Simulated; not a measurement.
# BO (doublet): wave-function methods side by side at distance B1–O2 = 0.963 Å, 6-31G

How much of the correlation energy of BO (doublet) does each wave-function method recover here?

Computed with an electronic-structure code, Gaussian basis. Level: 6-31G, core rule «outside noble gas», up to 2 orbitals frozen.

Plan: UHF; CCSD(T) on ROHF; CCSD(T) on UHF; BCCD(T) on ROHF; CISD; CCSDT(Q) on ROHF; CCSDT(Q) on UHF; CISDTQ; CCSDTQ on ROHF; CCSDTQ on UHF; CASSCF and MRCISD+Q, 3 electrons in 3 orbitals; CASSCF and NEVPT2, 3 electrons in 3 orbitals; Full CI.

22 further runs of the same task are left out: 4 for a known fault of the program, 15 that didn't finish, 3 set aside as unsound or not needed.

## Step 1: What is computed

The geometry derives from a PBE0/def2-TZVP stationary point (not a proven minimum). One bond is set to the value named and the two fragments are kept rigid.

2 atoms, charge 0, spin multiplicity 2.

Atoms are counted from 1 here; the program's logs count them from 0.

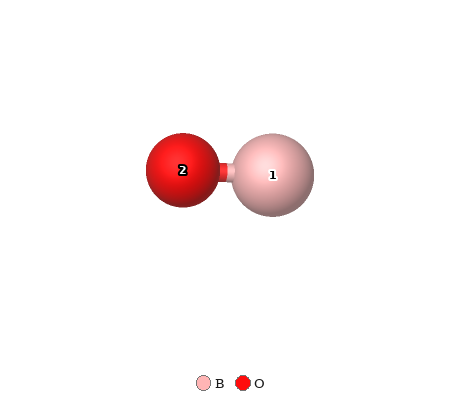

The structure; boron pink, oxygen red; atoms are numbered from 1 in the order of the file.

In the tables R marks a restricted open-shell determinant and U an unrestricted one; 'pair' is the active space of 3 electrons in 3 orbitals; energies count from the table's Hartree-Fock row.

## Step 2: UHF

Input file in.yaml:

```yaml
crystal:
  periodic: [false, false, false]
  atoms:
    - {symbol: B, position_ang: [0.000000, 0.000000, 0.000000]}
    - {symbol: O, position_ang: [0.000000, 0.000000, 0.963000]}
basis:
  gaussian: {orbitals: 6-31G}
magnetization: {spin_polarized: true, initial_magnetization: 1}
hamiltonian: {xc: hf}
output: {orbitals: {seedname: orbitals}}
```

Launch:

```sh
> dft run in.yaml --threads 1 --pin off --events-out ev --progress --plain --max-ram 2393MiB
```

The program printed:

```text
Functional definition: HF
  name "HF"
  cite "Fock, Z. Phys. 61, 126 (1930) doi:10.1007/BF01340294"
  parent pbe
  exchange = exact_x
  correlation = 0
202 factors; integrals over basis functions are off by at most 1.4e-4 eV
mean field evaluation 1: about -2698.1064 eV, gradient 3.0e1 eV
mean field evaluation 2: about -2698.1204 eV, gradient 3.0e1 eV
mean field evaluation 4: about -2701.9673 eV, gradient 2.7e0 eV
mean field evaluation 8: about -2702.1241 eV, gradient 2.3e-1 eV
a density is far from that of the atoms, so the factors are made again for it
221 factors; integrals over basis functions are off by at most 2.9e-5 eV
mean field evaluation 16: about -2702.1257 eV, gradient 2.2e-5 eV
mean field -2702.12569747 eV, -99.3012878156 hartree, gradient 2.2e-5 eV, S^2 0.774379; 0 other end points of the search recorded, 0 dependent functions left out
reference -2702.12569747 eV, -99.3012878156 hartree; 7, 6 occupied and 11, 12 virtual orbitals, 221 factors
Total energy: -2702.12569747 eV, -99.3012878156 hartree
```

Wall time 0.66 s (1 thread of Arm Neoverse V1, shared host).

From the report: ⟨S²⟩ of the determinant 0.774 (pure doublet: 0.75).

## Step 3: CCSD(T) on ROHF

Input file in.yaml:

```yaml
crystal:
  periodic: [false, false, false]
  atoms:
    - {symbol: B, position_ang: [0.000000, 0.000000, 0.000000]}
    - {symbol: O, position_ang: [0.000000, 0.000000, 0.963000]}
basis:
  gaussian: {orbitals: 6-31G}
magnetization: {spin_polarized: false, initial_magnetization: 1}
correlation: {method: ccsd_t, electrons: outside_noble_gas}
```

Launched as before.

The program printed (excerpt; [...] marks lines left out):

```text
Functional definition: HF
  name "HF"
  cite "Fock, Z. Phys. 61, 126 (1930) doi:10.1007/BF01340294"
  parent pbe
[...]
202 factors; integrals over basis functions are off by at most 1.4e-4 eV
[...]
a density is far from that of the atoms, so the factors are made again for it
221 factors; integrals over basis functions are off by at most 2.9e-5 eV
[...]
mean field -2702.03673962 eV, -99.2980186746 hartree, gradient 3.3e-6 eV, S^2 0.750000; 1 other end points of the search recorded, 0 dependent functions left out
2 core orbitals not correlated: weight in the atoms' cores, before any rotation towards them, 1.000 or more for the frozen orbitals, at most 0.000 for the correlated occupied ones
reference -2702.03673962 eV, -99.2980186746 hartree; 5, 4 occupied and 11, 12 virtual orbitals, 221 factors
second order -4.01596867 eV of doubles, -0.02738977 eV of singles
cycle   1  -3.96702343 eV  change    7.8e-2 eV  update   6.4e-2
[...]
cycle  11  -4.17518853 eV  change   -2.1e-6 eV  update   5.9e-6
perturbative correction -0.08739057 eV, -0.0032115441 hartree
Total energy: -2706.29931872 eV, -99.4546655673 hartree
```

It took 0.36 s on 1 thread of Arm Neoverse V1, shared host.

From the report: correlation -4.2626 eV; T1 0.022; largest double amplitude 0.05.

## Step 4: CCSD(T) on UHF

Changes to in.yaml since step 3:

```diff
@@ -7,3 +7,3 @@
   gaussian: {orbitals: 6-31G}
-magnetization: {spin_polarized: false, initial_magnetization: 1}
+magnetization: {spin_polarized: true, initial_magnetization: 1}
 correlation: {method: ccsd_t, electrons: outside_noble_gas}
```

Launched as before.

The program printed (excerpt; [...] marks lines left out):

```text
Functional definition: HF
  name "HF"
  cite "Fock, Z. Phys. 61, 126 (1930) doi:10.1007/BF01340294"
  parent pbe
[...]
202 factors; integrals over basis functions are off by at most 1.4e-4 eV
[...]
a density is far from that of the atoms, so the factors are made again for it
221 factors; integrals over basis functions are off by at most 2.9e-5 eV
[...]
mean field -2702.12569747 eV, -99.3012878156 hartree, gradient 3.6e-6 eV, S^2 0.774378; 1 other end points of the search recorded, 0 dependent functions left out
2 core orbitals not correlated: weight in the atoms' cores, before any rotation towards them, 1.000 or more for the frozen orbitals, at most 0.000 for the correlated occupied ones
reference -2702.12569747 eV, -99.3012878156 hartree; 5, 4 occupied and 11, 12 virtual orbitals, 221 factors
second order -3.96975452 eV of doubles, -0.00000000 eV of singles
cycle   1  -3.88283553 eV  change    8.7e-2 eV  update   6.0e-2
[...]
cycle  10  -4.08565502 eV  change    2.4e-6 eV  update   1.0e-5
perturbative correction -0.08727606 eV, -0.0032073360 hartree
Total energy: -2706.29862855 eV, -99.4546402042 hartree
```

Run time: 0.36 s. Hardware: 1 thread of Arm Neoverse V1, shared host.

From the report: ⟨S²⟩ of the determinant 0.774 (pure doublet: 0.75); correlation -4.1729 eV; T1 0.017; largest double amplitude 0.05.

## Step 5: BCCD(T) on ROHF

Input file in.yaml:

```yaml
crystal:
  periodic: [false, false, false]
  atoms:
    - {symbol: B, position_ang: [0.000000, 0.000000, 0.000000]}
    - {symbol: O, position_ang: [0.000000, 0.000000, 0.963000]}
basis:
  gaussian: {orbitals: 6-31G}
magnetization: {spin_polarized: false, initial_magnetization: 1}
correlation: {method: bccd_t, electrons: outside_noble_gas}
```

The command is unchanged.

The program printed (excerpt; [...] marks lines left out):

```text
Functional definition: HF
  name "HF"
  cite "Fock, Z. Phys. 61, 126 (1930) doi:10.1007/BF01340294"
  parent pbe
[...]
202 factors; integrals over basis functions are off by at most 1.4e-4 eV
[...]
a density is far from that of the atoms, so the factors are made again for it
221 factors; integrals over basis functions are off by at most 2.9e-5 eV
[...]
mean field -2702.03673962 eV, -99.2980186746 hartree, gradient 3.3e-6 eV, S^2 0.750000; 1 other end points of the search recorded, 0 dependent functions left out
2 core orbitals not correlated: weight in the atoms' cores, before any rotation towards them, 1.000 or more for the frozen orbitals, at most 0.000 for the correlated occupied ones
reference -2702.03673962 eV, -99.2980186746 hartree; 5, 4 occupied and 11, 12 virtual orbitals, 221 factors
second order -4.01596867 eV of doubles, -0.02738977 eV of singles
cycle   1  -3.97588151 eV  change    6.9e-2 eV  update   6.4e-2
[...]
cycle  10  -4.15610581 eV  change    1.1e-6 eV  update   8.8e-6
perturbative correction -0.10669463 eV, -0.0039209554 hartree
Total energy: -2706.29954005 eV, -99.4546737013 hartree
```

Wall time 0.48 s (1 thread of Arm Neoverse V1, shared host).

From the report: correlation -4.2628 eV; largest double amplitude 0.05.

## Step 6: CISD

Changes to in.yaml since step 5:

```diff
@@ -8,2 +8,2 @@
 magnetization: {spin_polarized: false, initial_magnetization: 1}
-correlation: {method: bccd_t, electrons: outside_noble_gas}
+correlation: {active_space: {ras: {orbitals: [4, 1, 11], electrons: 9, max_holes: 2, max_particles: 2}, fixed_orbitals: true}}
```

Launched as before.

The program printed:

```text
Functional definition: HF
  name "HF"
  cite "Fock, Z. Phys. 61, 126 (1930) doi:10.1007/BF01340294"
  parent pbe
  exchange = exact_x
  correlation = 0
202 factors; integrals over basis functions are off by at most 1.4e-4 eV
mean field evaluation 1: about -2698.1361 eV, gradient 4.1e1 eV
mean field evaluation 2: about -2698.1492 eV, gradient 4.1e1 eV
mean field evaluation 4: about -2701.9988 eV, gradient 2.4e0 eV
mean field evaluation 8: about -2702.0366 eV, gradient 4.8e-5 eV
a density is far from that of the atoms, so the factors are made again for it
221 factors; integrals over basis functions are off by at most 2.9e-5 eV
mean field evaluation 16: about -2702.0367 eV, gradient 7.9e-4 eV
mean field evaluation 32: about -2702.0367 eV, gradient 3.3e-6 eV
mean field -2702.03673962 eV, -99.2980186746 hartree, gradient 3.3e-6 eV, S^2 0.750000; 1 other end points of the search recorded, 0 dependent functions left out
reference -2702.03673962 eV, -99.2980186746 hartree; 7, 6 occupied and 11, 12 virtual orbitals, 221 factors
state -2706.02840095 eV, -99.4447095229 hartree
Total energy: -2706.02840095 eV, -99.4447095229 hartree
```

Run time: 0.51 s. Hardware: 1 thread of Arm Neoverse V1, shared host.

From the report: 1,454 determinants.

## Step 7: CCSDT(Q) on ROHF

Changes to in.yaml since step 6:

```diff
@@ -8,2 +8,2 @@
 magnetization: {spin_polarized: false, initial_magnetization: 1}
-correlation: {active_space: {ras: {orbitals: [4, 1, 11], electrons: 9, max_holes: 2, max_particles: 2}, fixed_orbitals: true}}
+correlation: {method: ccsdt_q, electrons: outside_noble_gas}
```

The command is unchanged.

The program printed (excerpt; [...] marks lines left out):

```text
Functional definition: HF
  name "HF"
  cite "Fock, Z. Phys. 61, 126 (1930) doi:10.1007/BF01340294"
  parent pbe
[...]
341 factors; integrals over basis functions are off by at most 9.8e-8 eV
[...]
mean field -2702.03675556 eV, -99.2980192605 hartree, gradient 1.8e-6 eV, S^2 0.750000; 0 other end points of the search recorded, 0 dependent functions left out
2 core orbitals not correlated: weight in the atoms' cores, before any rotation towards them, 1.000 or more for the frozen orbitals, at most 0.000 for the correlated occupied ones
reference -2702.03675556 eV, -99.2980192605 hartree; 5, 4 occupied and 11, 12 virtual orbitals, 341 factors
second order -4.01597409 eV of doubles, -0.02738977 eV of singles
cycle   1  -3.96702673 eV  change    7.8e-2 eV  update   7.0e-2
[...]
cycle  15  -4.27313549 eV  change   -8.4e-7 eV  update   4.1e-7
perturbative correction -0.01064578 eV, -0.0003912253 hartree
Total energy: -2706.32053684 eV, -99.4554453188 hartree
```

It took 4.1 s on 1 thread of Arm Neoverse V1, shared host.

From the report: correlation -4.2838 eV; T1 0.020; largest double amplitude 0.06.

## Step 8: CCSDT(Q) on UHF

Changes to in.yaml since step 7:

```diff
@@ -7,3 +7,3 @@
   gaussian: {orbitals: 6-31G}
-magnetization: {spin_polarized: false, initial_magnetization: 1}
+magnetization: {spin_polarized: true, initial_magnetization: 1}
 correlation: {method: ccsdt_q, electrons: outside_noble_gas}
```

Same command.

The program printed (excerpt; [...] marks lines left out):

```text
Functional definition: HF
  name "HF"
  cite "Fock, Z. Phys. 61, 126 (1930) doi:10.1007/BF01340294"
  parent pbe
[...]
341 factors; integrals over basis functions are off by at most 9.8e-8 eV
[...]
mean field -2702.12571348 eV, -99.3012884037 hartree, gradient 1.6e-6 eV, S^2 0.774378; 0 other end points of the search recorded, 0 dependent functions left out
2 core orbitals not correlated: weight in the atoms' cores, before any rotation towards them, 1.000 or more for the frozen orbitals, at most 0.000 for the correlated occupied ones
reference -2702.12571348 eV, -99.3012884037 hartree; 5, 4 occupied and 11, 12 virtual orbitals, 341 factors
second order -3.96975989 eV of doubles, -0.00000000 eV of singles
cycle   1  -3.88283903 eV  change    8.7e-2 eV  update   6.6e-2
[...]
cycle  15  -4.18406384 eV  change   -7.0e-7 eV  update   5.5e-7
perturbative correction -0.01168372 eV, -0.0004293688 hartree
Total energy: -2706.32146104 eV, -99.4554792827 hartree
```

Run time: 3.4 s. Hardware: 1 thread of Arm Neoverse V1, shared host.

From the report: ⟨S²⟩ of the determinant 0.774 (pure doublet: 0.75); correlation -4.1957 eV; T1 0.016; largest double amplitude 0.06.

[end of part 1 of 2]
